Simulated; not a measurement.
## A series of single points on InGa3N4

System: InGa3N4 (8 atoms in the cell).
Method: DFT PBEsol, scalar-relativistic, plane waves, PAW, PAW set soft_1, no spin polarisation.

The 9 runs differ only in the geometry, by a shift of atoms along one path in a fixed cell. The shift s is measured from run 5: N5 moves along the Cartesian direction (0.71, 0.71, 0.00). The structure derives from a Materials Project entry.

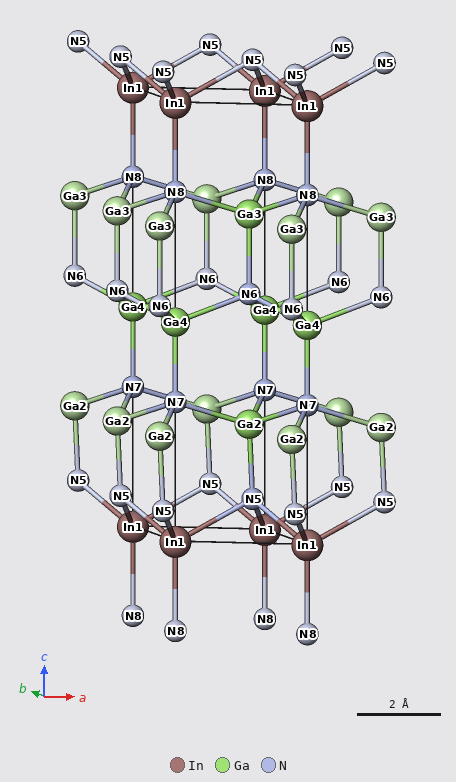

Figure 1. The structure of run 5 (ball-and-stick view of the cell of the calculation, seen slightly off an axis; neighbours outside the cell are drawn fainter; atoms are numbered from 1 in the order of the input).

## Input of run 5
```yaml
crystal:
  lattice:
    - [3.2642268246, 0.0, 0.0]
    - [-1.6321134123, 2.8269033538, 0.0]
    - [0.0, 0.0, 10.7145263962]
  atoms:
    - { symbol: In, position: [0.0, 0.0, 0.9978541489] }
    - { symbol: Ga, position: [0.6666666667, 0.3333333333, 0.2593606317] }
    - { symbol: Ga, position: [0.6666666667, 0.3333333333, 0.7380102985] }
    - { symbol: Ga, position: [0.0, 0.0, 0.4985443663] }
    - { symbol: "N", position: [0.6994689481, 0.3573462699, 0.0888158062] }
    - { symbol: "N", position: [0.6666666667, 0.3333333333, 0.5561033219] }
    - { symbol: "N", position: [0.0, 0.0, 0.3167123545] }
    - { symbol: "N", position: [0.0, 0.0, 0.7953598706] }
basis:
  ecutwfc: 420
kpoints:
  mp_grid: { grid: [9, 9, 4] }
hamiltonian:
  xc: pbesol
  pseudopotentials: { kind: paw, paw: { folder: soft_1 } }
scf:
  occupations: { method: gaussian, width: 0.05 }
output:
  forces: true
  stress: true
  eigenvalues: true
```

Command:
```bash
dft run input.yaml --threads 4 --pin off --max-ram 8192MiB --backend cpu --events-out ev --progress --plain --runs-dir out
```

Run 2 differs from it as follows:
```diff
-    - { symbol: "N", position: [0.6994689481, 0.3573462699, 0.0888158062] }
+    - { symbol: "N", position: [0.6010621039, 0.2853074601, 0.0888158062] }
```

## Results, with one run withheld

| run | shift s of N5 (Å) | free energy per atom, from the lowest run given (meV) | pressure (GPa) | gap on the mesh (eV) | force along the path (eV/Å) |
| --- | --- | --- | --- | --- | --- |
| 1 | −0.3840 | 68.98 | 1.84 | 0.46 | 4.375 |
| 2 | −0.2880 | ? | ? | ? | ? |
| 3 | −0.1920 | 6.40 | 0.08 | 0.51 | 1.112 |
| 4 | −0.0960 | 0.00 | −0.10 | 0.55 | 0.000 |
| 5 | 0.0000 | 5.48 | 0.05 | 0.51 | −0.881 |
| 6 | 0.0960 | 20.51 | 0.47 | 0.49 | −1.602 |
| 7 | 0.1920 | 43.49 | 1.09 | 0.49 | −2.213 |
| 8 | 0.2880 | 73.34 | 1.88 | 0.52 | −2.750 |
| 9 | 0.3840 | 109.24 | 2.79 | 0.56 | −3.223 |

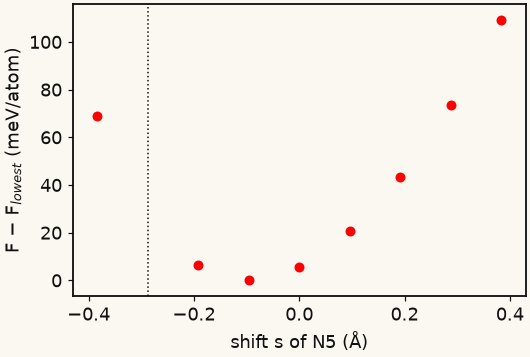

Figure 2. Free energy per atom of the runs given; the dotted line marks run 2.

Estimate the energy of run 2 from the others.

A cubic polynomial in the coordinate, fitted to the 8 runs given, misses them by at most 1.03 meV per atom. With x = s − 0.0360, it reads F = 9.3198 + 148.9 x + 528.08 x² − 388.57 x³ (meV per atom). At run 2 it gives 29.73 meV per atom, and the run itself gives 27.96. The slope of the fit gives a force −dF/ds of 2.525 eV/Å along the path (summed over the atoms that move), and the printed forces give 2.539 eV/Å. The fit has its minimum at s = −0.0880 Å. So low a polynomial doesn't follow these energies more closely. The gap on the mesh lies between 0.46 eV (run 1) and 0.56 eV (run 9); run 2 has 0.48 eV. These are gaps of this functional on this mesh, which can miss the band edges; they aren't the measured gap.

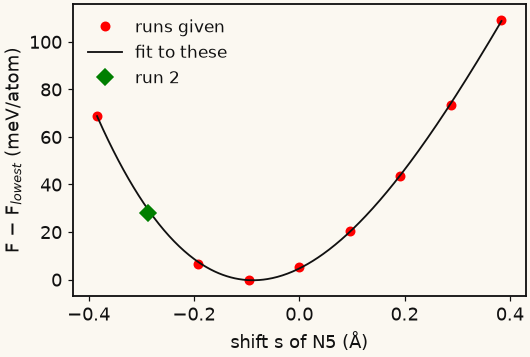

Figure 3. The fit and the withheld run.

## Output, shortened to warnings, some set-up lines, iterations and results (run 2)
```
Warning: [file] the record states the generating functional pbe (its physics header spells it `PBE`), which answers neither for hamiltonian.xc's functional nor for the pbesol family's — results may be inconsistent (PPs are generated against a specific XC)
Warning: [file] the record states the generating functional pbe (its physics header spells it `PBE`), which answers neither for hamiltonian.xc's functional nor for the pbesol family's — results may be inconsistent (PPs are generated against a specific XC)
Warning: [file] the record states the generating functional pbe (its physics header spells it `PBE`), which answers neither for hamiltonian.xc's functional nor for the pbesol family's — results may be inconsistent (PPs are generated against a specific XC)
Basis set: ecut = 420 eV, 1955 PW (Γ), exchange–correlation on 48×48×144 points (8 copies of the dense FFT grid, shifted against one another)
Symmetry: 1 space group operations
k-points: 163 of 324 (time reversal used)
Initial density: superposition of atomic densities (chi_scale 0.1, normalization cell, long waves kept (reshape's long-wave potential 0.53 eV rms))
[...]
SCF iter   1: F=—  HF=-18273.873381 eV  |F-HF|=—  |Δ(HF+E_count)|=         —  Δρ=9.24e-2  dr2=8.21e0  ethr=3.10e-3  ⟨swp⟩=5.8  Hψ=25910  notcnv=0  defer=1
SCF iter   2: F=—  HF=-18272.197780 eV  |F-HF|=—  |Δ(HF+E_count)|=    1.68e0  Δρ=4.53e-2  dr2=1.94e0  ethr=3.10e-3  ⟨swp⟩=2.0  Hψ=10723  notcnv=0  defer=507
SCF iter   3: F=—  HF=-18271.701868 eV  |F-HF|=—  |Δ(HF+E_count)|=   4.96e-1  Δρ=8.44e-3  dr2=7.19e-2  ethr=2.69e-3  ⟨swp⟩=2.3  Hψ=9481  notcnv=0  defer=507
SCF iter   4: F=—  HF=-18271.697137 eV  |F-HF|=—  |Δ(HF+E_count)|=   4.73e-3  Δρ=4.39e-3  dr2=1.13e-2  ethr=9.98e-5  ⟨swp⟩=2.1  Hψ=14897  notcnv=0  defer=547
SCF iter   5: F=—  HF=-18271.689598 eV  |F-HF|=—  |Δ(HF+E_count)|=   7.54e-3  Δρ=1.34e-3  dr2=2.02e-3  ethr=1.57e-5  ⟨swp⟩=2.0  Hψ=13162  notcnv=0  defer=384
SCF iter   6: F=—  HF=-18271.690127 eV  |F-HF|=—  |Δ(HF+E_count)|=   5.29e-4  Δρ=2.18e-4  dr2=6.69e-5  ethr=2.80e-6  ⟨swp⟩=2.0  Hψ=11831  notcnv=0  defer=384
SCF iter   7: F=—  HF=-18271.690167 eV  |F-HF|=—  |Δ(HF+E_count)|=   4.02e-5  Δρ=7.79e-5  dr2=5.38e-6  ethr=9.29e-8  ⟨swp⟩=2.0  Hψ=12382  notcnv=0  defer=384
SCF iter   8: F=—  HF=-18271.690169 eV  |F-HF|=—  |Δ(HF+E_count)|=   2.78e-6  Δρ=4.54e-5  dr2=1.31e-6  ethr=7.47e-9  ⟨swp⟩=2.0  Hψ=12479  notcnv=0  defer=384
SCF iter   9: F=—  HF=-18271.690168 eV  |F-HF|=—  |Δ(HF+E_count)|=   1.32e-6  Δρ=1.20e-5  dr2=1.13e-7  ethr=1.82e-9  ⟨swp⟩=2.0  Hψ=12475  notcnv=0  defer=384
SCF iter  10: F=-18271.690168 eV  HF=-18271.690168 eV  |F-HF|=1.06e-8  |Δ(HF+E_count)|=   2.42e-8  Δρ=3.48e-6  dr2=1.09e-8  ethr=1.39e-10  ⟨swp⟩=10.3  Hψ=30659  notcnv=0
SCF 1 converged in 10 iterations: F = -18271.690168 eV  dr2 = 1.09e-8
SCF converged after 10 iterations
Free energy (F): -18271.690168 eV
Harris-Foulkes:  -18271.690168 eV  (|F-HF|=1.06e-8)
Internal energy: -18271.690168 eV  (E = F + TS)
E sigma→0 (E₀):  -18271.690168 eV
Fermi energy:    10.263922 eV
--- Per-component energies (eV) ---
  E_band       = -21.639039
  E_kinetic    = 1068.066652
  E_local      = -5557.279775  (includes V_loc(G=0)·N_el)
  E_nonlocal   = 203.980833
  E_hartree    = 3213.307988
  E_xc         = -563.139948
  E_vxc        = -554.942586  (∫ρ·V_xc dr)
  E_paw        = -10503.635394  (= ΣΔE_a)
  E_vpaw       = -1608.083745  (= ΣTr[D̂ρ^β])
  E_aug_tail   = 0.003029  (compensation charges beyond the density's cutoff)
  E_ewald      = -6135.930790
  E_core_change = 2.937236  (= ΣΔE_core)
  E_smearing   = -0.000000  (= −TS)
  E_closure    = -0.000000  (closes the sum)
  Σ components = -18271.690168   (vs F -18271.690168, Δ=0.00e0)
--- Forces (eV/Å), atoms counted from 1 ---
  atom   1  In    -1.99922096    -1.36515124     0.17717953
  atom   2  Ga    -0.00902015    -0.00427017     1.16181591
  atom   3  Ga    -0.00054236    -0.00182780    -0.16058269
  atom   4  Ga    -0.01385335    -0.01206440    -0.21427991
  atom   5  N      2.12590279     1.46545222    -1.64917748
  atom   6  N     -0.00244315    -0.00128627     0.20872063
  atom   7  N     -0.06755235    -0.05324302     0.30155042
  atom   8  N     -0.03326223    -0.02760167     0.17477048
  max |Σ_I F_I| component: 8.24e-6 eV/Å
--- Stress (GPa, compression-positive) ---
        1.868409       2.694328       2.954333
        2.694328      -2.995698       2.018334
        2.954332       2.018334       3.190745
  P = ⅓ Tr σ = 0.6878 GPa (6.878 kbar)
```

Warnings of the run: the PAW datasets were made with another functional.

Run times: 9 timed runs behind this (PBEsol single point; inputs of 8 atoms) needed 1.9 to 6.5 s of wall time each (median 6.3 s), on 4 threads of AMD EPYC 9R45 (Zen 5). The hosts were shared, so the times are rough. The program was a development build.
